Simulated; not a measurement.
# Relaxation around Nb on the P site in NbPO₅

Nb on the P site in NbPO₅, a crystal with space group P4/n: neutral, in a supercell of 56 atoms. The atoms were relaxed with PBEsol.

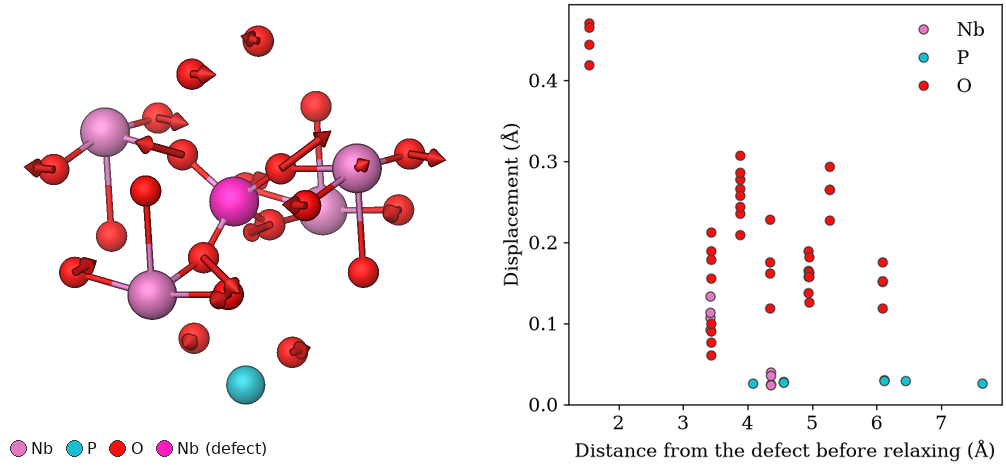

Left: the surroundings of the defect before relaxing, with arrows 3 times as long as the displacements. Right: how far each other atom moves.

The nearest neighbours of the Nb atom are four O. Their distance from it grows from 1.54 to 1.82 Å on average. Most of their motion is sideways. The largest displacement of another atom is 0.47 Å; beyond 4.1 Å, half the shortest distance between a defect and its periodic image, no atom moves by more than 0.30 Å.

Measured cost: 50 s on 4 threads of Arm Neoverse V1, shared host (relaxation of atoms, PBEsol, Nb9P7O40, 56 atoms, k-mesh 1×1×1, cutoff 420 eV).
